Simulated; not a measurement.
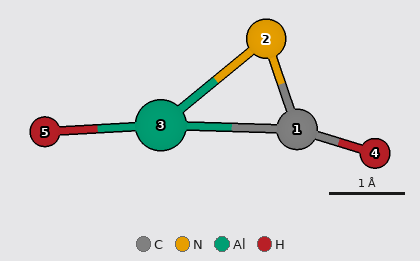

**Figure 1.** The structure as given in the input (ball-and-stick view, seen on its broad side; atoms are numbered from 1 in the order of the input). Sticks mark near contacts. Bond lengths as drawn: Al–C 1.83 Å, Al–H 1.56 Å, Al–N 1.84 Å, C–H 1.10 Å and C–N 1.29 Å.

## Run report: CH₂AlN, molecular dynamics

CH₂AlN, SMILES [CH]1=[N][AlH]1, computed with RKS r2SCAN/def2-SVP.

The geometry comes from this level: PBE0-D4/def2-TZVP. Figures and captions count atoms from 1; the log counts them from 0 in places.

**The input**
```yaml
crystal:
  periodic: [false, false, false]
  atoms:
    - {symbol: C, position_ang: [-0.629699, -0.698916, -0.035185]}
    - {symbol: N, position_ang: [0.170209, -0.598846, 0.971666]}
    - {symbol: Al, position_ang: [0.506991, 0.724001, -0.254678]}
    - {symbol: H, position_ang: [-1.411163, -1.459867, -0.163944]}
    - {symbol: H, position_ang: [1.413562, 1.959930, -0.559259]}
basis:
  gaussian: {orbitals: def2-SVP}
hamiltonian: {xc: {name: r2SCAN}}
md: {timestep: 1 fs, n_steps: 20, ensemble: nvt_langevin, temperature: 1000, initial_velocities: maxwell_boltzmann, friction: 0.01, seed: 587}
```

Launched with:
```bash
dft run in.yaml --threads 2 --pin off --events-out ev --progress --plain --max-ram 4352MiB
```

**Log**
```
Functional definition: r2SCAN
  name "r2SCAN"
  cite "Furness, Kaplan, Ning, Perdew & Sun, J. Phys. Chem. Lett. 11, 8208 (2020) doi:10.1021/acs.jpclett.0c02405"
  cite "Furness, Kaplan, Ning, Perdew & Sun, J. Phys. Chem. Lett. 11, 9248 (2020) doi:10.1021/acs.jpclett.0c03077"
  parent r2scan
  parameter k0 = 0.174
  parameter k1 = 0.065
  parameter a1 = 4.9479
  exchange = r2scan_x(k0 = k0, k1 = k1, a1 = a1)
  correlation = r2scan_c
639 factors; their error is unknown
mean field evaluation 1: about -9140.0412 eV, gradient 5.3e1 eV
mean field evaluation 2: about -9067.5903 eV, gradient 1.5e2 eV
mean field evaluation 4: about -9146.8574 eV, gradient 2.1e1 eV
mean field evaluation 8: about -9147.8282 eV, gradient 1.7e-1 eV
mean field evaluation 16: about -9147.7913 eV, gradient 3.1e-5 eV
mean field -9147.79128708 eV, -336.1751292047 hartree, gradient 3.1e-5 eV, S^2 0.000000; 0 other end points of the search recorded, 0 dependent functions left out
the calculation of the forces begins
reference -9147.79129701 eV, -336.1751295696 hartree; 14, 14 occupied and 42, 42 virtual orbitals, 639 factors
md step     0: t =     0.00 fs  T =   800.0 K  F+E_penalty+E_count = -9147.79128708 eV  E_kin = 0.517040 eV  (26 SCF iters)
these checks for a lower state are left out or cut short: starts, cluster_reference, orbital_swaps, neighbouring_geometries, increment
639 factors; their error is unknown
mean field -9147.77170447 eV, -336.1744095567 hartree, gradient 1.6e-5 eV, S^2 0.000000; 0 other end points of the search recorded, 0 dependent functions left out
[... from here on the field's lines of each further geometry are left out, up to the last ...]
md step     1: t =     1.00 fs  T =   865.0 K  F+E_penalty+E_count = -9147.77170447 eV  E_kin = 0.559065 eV  (30 SCF iters)
md step     2: t =     2.00 fs  T =   801.1 K  F+E_penalty+E_count = -9147.71814577 eV  E_kin = 0.517742 eV  (30 SCF iters)
md step     3: t =     3.00 fs  T =   792.5 K  F+E_penalty+E_count = -9147.65070808 eV  E_kin = 0.512189 eV  (30 SCF iters)
md step     4: t =     4.00 fs  T =   788.0 K  F+E_penalty+E_count = -9147.60182998 eV  E_kin = 0.509278 eV  (29 SCF iters)
md step     5: t =     5.00 fs  T =   729.9 K  F+E_penalty+E_count = -9147.58510235 eV  E_kin = 0.471723 eV  (29 SCF iters)
md step     6: t =     6.00 fs  T =   753.8 K  F+E_penalty+E_count = -9147.58885067 eV  E_kin = 0.487199 eV  (29 SCF iters)
md step     7: t =     7.00 fs  T =   745.3 K  F+E_penalty+E_count = -9147.57759578 eV  E_kin = 0.481669 eV  (30 SCF iters)
md step     8: t =     8.00 fs  T =   756.1 K  F+E_penalty+E_count = -9147.53653383 eV  E_kin = 0.488696 eV  (30 SCF iters)
md step     9: t =     9.00 fs  T =   719.9 K  F+E_penalty+E_count = -9147.50660127 eV  E_kin = 0.465289 eV  (30 SCF iters)
md step    10: t =    10.00 fs  T =   811.2 K  F+E_penalty+E_count = -9147.53345255 eV  E_kin = 0.524263 eV  (30 SCF iters)
md step    11: t =    11.00 fs  T =   924.6 K  F+E_penalty+E_count = -9147.57969840 eV  E_kin = 0.597562 eV  (30 SCF iters)
md step    12: t =    12.00 fs  T =   949.5 K  F+E_penalty+E_count = -9147.58653259 eV  E_kin = 0.613651 eV  (30 SCF iters)
md step    13: t =    13.00 fs  T =   800.5 K  F+E_penalty+E_count = -9147.55015348 eV  E_kin = 0.517394 eV  (30 SCF iters)
md step    14: t =    14.00 fs  T =   850.2 K  F+E_penalty+E_count = -9147.50898534 eV  E_kin = 0.549505 eV  (30 SCF iters)
md step    15: t =    15.00 fs  T =   810.6 K  F+E_penalty+E_count = -9147.50530016 eV  E_kin = 0.523891 eV  (30 SCF iters)
md step    16: t =    16.00 fs  T =   848.0 K  F+E_penalty+E_count = -9147.54388361 eV  E_kin = 0.548057 eV  (30 SCF iters)
md step    17: t =    17.00 fs  T =   898.0 K  F+E_penalty+E_count = -9147.58663038 eV  E_kin = 0.580371 eV  (28 SCF iters)
md step    18: t =    18.00 fs  T =   868.8 K  F+E_penalty+E_count = -9147.59268465 eV  E_kin = 0.561494 eV  (30 SCF iters)
md step    19: t =    19.00 fs  T =   847.5 K  F+E_penalty+E_count = -9147.57722978 eV  E_kin = 0.547710 eV  (30 SCF iters)
the calculation of the forces begins
reference -9147.59840655 eV, -336.1680409757 hartree; 14, 14 occupied and 42, 42 virtual orbitals, 639 factors
639 factors; their error is unknown
mean field evaluation 192: about -9147.5984 eV, gradient 1.4e-3 eV
mean field -9147.59839659 eV, -336.1680406098 hartree, gradient 2.1e-5 eV, S^2 0.000000; 1 other end points of the search recorded, 0 dependent functions left out
the calculation of the forces begins
reference -9147.59840655 eV, -336.1680409757 hartree; 14, 14 occupied and 42, 42 virtual orbitals, 639 factors
md step    20: t =    20.00 fs  T =   800.8 K  F+E_penalty+E_count = -9147.59839659 eV  E_kin = 0.517528 eV  (28 SCF iters)
```

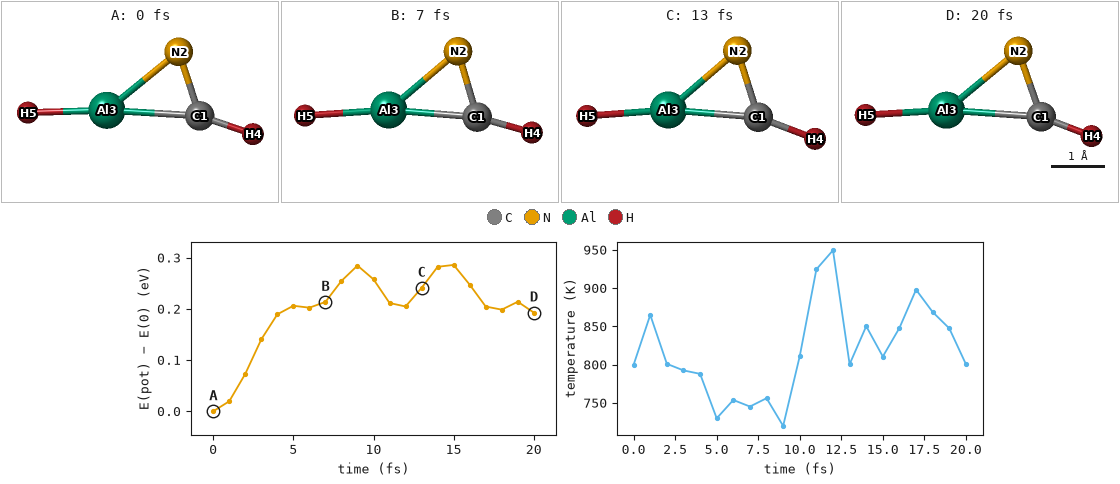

**Figure 2.** Frames of the molecular dynamics (ball-and-stick, seen at a tilt) above the curves, on which the letters mark them. The trajectory kept here has 21 frames over 20 fs. The temperature starts at 800 K, ranges from 720 to 949 K and averages 855 K over the second half. The potential energy ends 0.193 eV above its first value. After an unweighted best fit of the last frame on the first, the root-mean-square displacement is 0.12 Å, and Al3 has moved furthest (0.21 Å).

```
Total energy: -9147.59840655 eV, -336.1680409757 hartree
Atom 0 at    -0.512165    -0.809252     0.136554 Å, force     3.038920     2.841565     0.801113 eV/Å
Atom 1 at     0.311156    -0.397030     1.101042 Å, force    -1.246975    -0.878481    -1.103506 eV/Å
Atom 2 at     0.482932     0.702930    -0.376836 Å, force    -0.901324    -0.398007     0.236155 eV/Å
Atom 3 at    -1.170271    -1.629325     0.131216 Å, force    -1.236516    -1.695109     0.221867 eV/Å
Atom 4 at     0.826592     2.177999    -0.714986 Å, force     0.345896     0.130032    -0.155629 eV/Å
Dipole moment:     0.108668     0.166174    -0.438467 e Å
```

**Trajectory as extended XYZ (Å, eV, eV/Å), 21 frames, from step=0 to step=20**
```
5
Properties=species:S:1:pos:R:3:forces:R:3 step=0 time_fs=0.0 energy=-9147.79129 temperature=800.0
C    -0.6297   -0.6989   -0.0352   -0.0594   0.0167  -0.1052
N     0.1702   -0.5988    0.9717    0.1439  -0.2112   0.4762
Al    0.5070    0.7240   -0.2547    0.1641   0.4385  -0.3314
H    -1.4112   -1.4599   -0.1639   -0.2983  -0.2748  -0.0701
H     1.4136    1.9599   -0.5593    0.0497   0.0308   0.0305
5
Properties=species:S:1:pos:R:3:forces:R:3 step=1 time_fs=1.0 energy=-9147.77170 temperature=865.0
C    -0.6245   -0.6885   -0.0305   -0.8142  -1.0229  -0.2011
N     0.1746   -0.5889    0.9763    0.1724  -0.2321   0.5898
Al    0.5033    0.7146   -0.2584    0.5951   1.1627  -0.4634
H    -1.3928   -1.4971   -0.1628    0.1583   0.3187   0.0079
H     1.3883    1.9915   -0.5690   -0.1115  -0.2264   0.0668
5
Properties=species:S:1:pos:R:3:forces:R:3 step=2 time_fs=2.0 energy=-9147.71815 temperature=801.1
C    -0.6192   -0.6800   -0.0266   -1.3679  -1.9667  -0.1846
N     0.1798   -0.5779    0.9816    0.1188  -0.2705   0.6069
Al    0.4997    0.7056   -0.2629    0.9861   1.8585  -0.5917
H    -1.3741   -1.5334   -0.1617    0.5004   0.8425   0.0765
H     1.3600    2.0246   -0.5744   -0.2373  -0.4637   0.0930
5
Properties=species:S:1:pos:R:3:forces:R:3 step=3 time_fs=3.0 energy=-9147.65071 temperature=792.5
C    -0.6147   -0.6723   -0.0226   -1.6867  -2.7202  -0.1109
N     0.1844   -0.5672    0.9877    0.0468  -0.2867   0.5699
Al    0.4973    0.6976   -0.2684    1.2961   2.4561  -0.6821
H    -1.3501   -1.5641   -0.1611    0.6529   1.2015   0.1198
H     1.3274    2.0564   -0.5759   -0.3091  -0.6507   0.1033
5
Properties=species:S:1:pos:R:3:forces:R:3 step=4 time_fs=4.0 energy=-9147.60183 temperature=788.0
C    -0.6111   -0.6659   -0.0176   -1.7098  -3.1514   0.0299
N     0.1890   -0.5565    0.9957   -0.0364  -0.2721   0.4733
Al    0.4961    0.6907   -0.2744    1.4858   2.8816  -0.7194
H    -1.3180   -1.5825   -0.1564    0.5756   1.2987   0.1207
H     1.2877    2.0832   -0.5774   -0.3152  -0.7568   0.0954
5
Properties=species:S:1:pos:R:3:forces:R:3 step=5 time_fs=5.0 energy=-9147.58510 temperature=729.9
C    -0.6086   -0.6624   -0.0119   -1.4301  -3.1576   0.2192
N     0.1955   -0.5453    1.0032   -0.1499  -0.2798   0.3477
Al    0.4955    0.6855   -0.2810    1.5393   3.1151  -0.7286
H    -1.2829   -1.5858   -0.1484    0.3084   1.1000   0.0917
H     1.2434    2.1032   -0.5771   -0.2677  -0.7777   0.0700
5
Properties=species:S:1:pos:R:3:forces:R:3 step=6 time_fs=6.0 energy=-9147.58885 temperature=753.8
C    -0.6067   -0.6627   -0.0066   -0.8455  -2.6602   0.4158
N     0.2026   -0.5332    1.0093   -0.2748  -0.3239   0.2379
Al    0.4955    0.6821   -0.2879    1.4536   3.1466  -0.7175
H    -1.2468   -1.5761   -0.1398   -0.1579   0.5474   0.0344
H     1.1956    2.1162   -0.5744   -0.1754  -0.7099   0.0293
5
Properties=species:S:1:pos:R:3:forces:R:3 step=7 time_fs=7.0 energy=-9147.57760 temperature=745.3
C    -0.6051   -0.6667   -0.0010    0.0305  -1.6558   0.6311
N     0.2088   -0.5205    1.0157   -0.4073  -0.3894   0.1274
Al    0.4955    0.6801   -0.2948    1.2737   3.0331  -0.6931
H    -1.2125   -1.5587   -0.1302   -0.8226  -0.3777  -0.0569
H     1.1462    2.1264   -0.5754   -0.0742  -0.6101  -0.0084
5
Properties=species:S:1:pos:R:3:forces:R:3 step=8 time_fs=8.0 energy=-9147.53653 temperature=756.1
C    -0.6034   -0.6735    0.0059    0.9964  -0.4628   0.8506
N     0.2151   -0.5073    1.0230   -0.5682  -0.4768  -0.0117
Al    0.4958    0.6790   -0.3013    1.0427   2.8303  -0.6612
H    -1.1848   -1.5452   -0.1210   -1.4878  -1.3829  -0.1400
H     1.0993    2.1346   -0.5822    0.0169  -0.5078  -0.0378
5
Properties=species:S:1:pos:R:3:forces:R:3 step=9 time_fs=9.0 energy=-9147.50660 temperature=719.9
C    -0.6001   -0.6813    0.0139    1.6112   0.2624   1.0117
N     0.2222   -0.4942    1.0314   -0.7465  -0.5746  -0.1772
Al    0.4962    0.6780   -0.3077    0.8197   2.5955  -0.6224
H    -1.1677   -1.5456   -0.1142   -1.7874  -1.8971  -0.1452
H     1.0568    2.1383   -0.5918    0.1030  -0.3863  -0.0669
5
Properties=species:S:1:pos:R:3:forces:R:3 step=10 time_fs=10.0 energy=-9147.53345 temperature=811.2
C    -0.5941   -0.6900    0.0228    1.5772   0.0741   1.0551
N     0.2295   -0.4813    1.0407   -0.9252  -0.6785  -0.3556
Al    0.4961    0.6770   -0.3139    0.6396   2.3674  -0.5830
H    -1.1669   -1.5641   -0.1092   -1.4685  -1.5041  -0.0197
H     1.0208    2.1389   -0.6003    0.1769  -0.2589  -0.0968
5
Properties=species:S:1:pos:R:3:forces:R:3 step=11 time_fs=11.0 energy=-9147.57970 temperature=924.6
C    -0.5858   -0.7000    0.0324    1.1174  -0.6746   1.0034
N     0.2373   -0.4680    1.0501   -1.1076  -0.8115  -0.5230
Al    0.4952    0.6766   -0.3200    0.4937   2.1624  -0.5602
H    -1.1819   -1.5953   -0.1068   -0.7357  -0.5234   0.2011
H     0.9906    2.1398   -0.6073    0.2322  -0.1529  -0.1213
5
Properties=species:S:1:pos:R:3:forces:R:3 step=12 time_fs=12.0 energy=-9147.58653 temperature=949.5
C    -0.5768   -0.7098    0.0424    0.6237  -1.4064   0.9458
N     0.2462   -0.4542    1.0590   -1.3029  -0.9615  -0.7042
Al    0.4939    0.6778   -0.3259    0.3551   1.9529  -0.5360
H    -1.2059   -1.6302   -0.1054    0.0506   0.4820   0.4346
H     0.9632    2.1424   -0.6160    0.2735  -0.0670  -0.1402
5
Properties=species:S:1:pos:R:3:forces:R:3 step=13 time_fs=13.0 energy=-9147.55015 temperature=800.5
C    -0.5680   -0.7190    0.0523    0.2826  -1.8611   0.9236
N     0.2552   -0.4422    1.0674   -1.4719  -1.0751  -0.8995
Al    0.4917    0.6809   -0.3319    0.2050   1.6824  -0.4699
H    -1.2304   -1.6624   -0.1015    0.6691   1.2153   0.6095
H     0.9375    2.1449   -0.6224    0.3152   0.0385  -0.1637
5
Properties=species:S:1:pos:R:3:forces:R:3 step=14 time_fs=14.0 energy=-9147.50899 temperature=850.2
C    -0.5589   -0.7294    0.0628    0.1807  -1.9416   0.9351
N     0.2648   -0.4324    1.0752   -1.6005  -1.1500  -1.0812
Al    0.4891    0.6845   -0.3382    0.0327   1.3370  -0.3631
H    -1.2458   -1.6850   -0.0923    1.0237   1.5744   0.7043
H     0.9117    2.1462   -0.6239    0.3634   0.1803  -0.1950
5
Properties=species:S:1:pos:R:3:forces:R:3 step=15 time_fs=15.0 energy=-9147.50530 temperature=810.6
C    -0.5508   -0.7422    0.0734    0.3994  -1.5686   0.9945
N     0.2748   -0.4231    1.0828   -1.7185  -1.2172  -1.2595
Al    0.4873    0.6880   -0.3450   -0.1707   0.9450  -0.2364
H    -1.2480   -1.6911   -0.0755    1.0888   1.5404   0.7222
H     0.8859    2.1490   -0.6266    0.4010   0.3003  -0.2208
5
Properties=species:S:1:pos:R:3:forces:R:3 step=16 time_fs=16.0 energy=-9147.54388 temperature=848.0
C    -0.5437   -0.7566    0.0838    0.8914  -0.7988   1.0672
N     0.2836   -0.4149    1.0892   -1.7794  -1.2464  -1.3912
Al    0.4865    0.6916   -0.3519   -0.3900   0.5330  -0.0973
H    -1.2359   -1.6814   -0.0496    0.8537   1.1304   0.6571
H     0.8618    2.1533   -0.6344    0.4242   0.3818  -0.2359
5
Properties=species:S:1:pos:R:3:forces:R:3 step=17 time_fs=17.0 energy=-9147.58663 temperature=898.0
C    -0.5365   -0.7720    0.0953    1.6132   0.3257   1.1160
N     0.2919   -0.4088    1.0940   -1.7604  -1.2292  -1.4367
Al    0.4861    0.6952   -0.3585   -0.5968   0.1420   0.0333
H    -1.2147   -1.6612   -0.0149    0.3100   0.3385   0.5269
H     0.8423    2.1578   -0.6476    0.4339   0.4229  -0.2396
5
Properties=species:S:1:pos:R:3:forces:R:3 step=18 time_fs=18.0 energy=-9147.59268 temperature=868.8
C    -0.5293   -0.7865    0.1081    2.4815   1.6548   1.1206
N     0.2989   -0.4041    1.0978   -1.6634  -1.1557  -1.4102
Al    0.4861    0.6985   -0.3648   -0.7688  -0.1803   0.1487
H    -1.1913   -1.6391    0.0287   -0.4759  -0.7225   0.3710
H     0.8286    2.1632   -0.6662    0.4266   0.4037  -0.2301
5
Properties=species:S:1:pos:R:3:forces:R:3 step=19 time_fs=19.0 energy=-9147.57723 temperature=847.5
C    -0.5215   -0.7990    0.1220    3.1081   2.6817   1.0138
N     0.3050   -0.4001    1.1001   -1.4874  -1.0329  -1.2990
Al    0.4853    0.7014   -0.3710   -0.8722  -0.3542   0.2189
H    -1.1744   -1.6262    0.0790   -1.1417  -1.5826   0.2655
H     0.8234    2.1713   -0.6893    0.3932   0.2880  -0.1992
5
Properties=species:S:1:pos:R:3:forces:R:3 step=20 time_fs=20.0 energy=-9147.59840 temperature=800.8
C    -0.5122   -0.8093    0.1366    3.0389   2.8416   0.8011
N     0.3112   -0.3970    1.1010   -1.2470  -0.8785  -1.1035
Al    0.4829    0.7029   -0.3768   -0.9013  -0.3980   0.2362
H    -1.1703   -1.6293    0.1312   -1.2365  -1.6951   0.2219
H     0.8266    2.1780   -0.7150    0.3459   0.1300  -0.1556
```

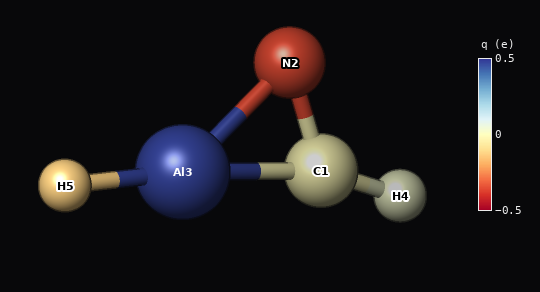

**Figure 3.** Mulliken charges, as the colour of each atom (ball-and-stick view, seen at a tilt; atoms are numbered from 1 in the order of the input). By element: C −0.02, N −0.35, Al +0.47 and H −0.13 to +0.03 e.

**Summary**

| quantity | value |
| --- | --- |
| outcome | finished |
| mean temperature over the second half | 855 K |
| trajectory | 20 steps, 20 fs |
| ensemble | nvt_langevin |
| temperature in the input | 1000 K |
| time step | 1 fs |
| potential energy (last step) | −9147.5984 eV |
| SCF solution under orbital rotations (last step) | stable |
| largest force (length of the vector) (last step) | 4.237 eV/Å |
| dipole moment (last step) | 2.31 D |
| hardware | 2 threads of Arm Neoverse V1, 23 GiB of memory available, shared host |
| wall time | 23 s (CPU time 44 s) |
| peak memory | 0.11 GiB |

So short a trajectory is not equilibrated. The logged temperature at the start can lie below the typed one, since it is counted over all degrees of freedom.
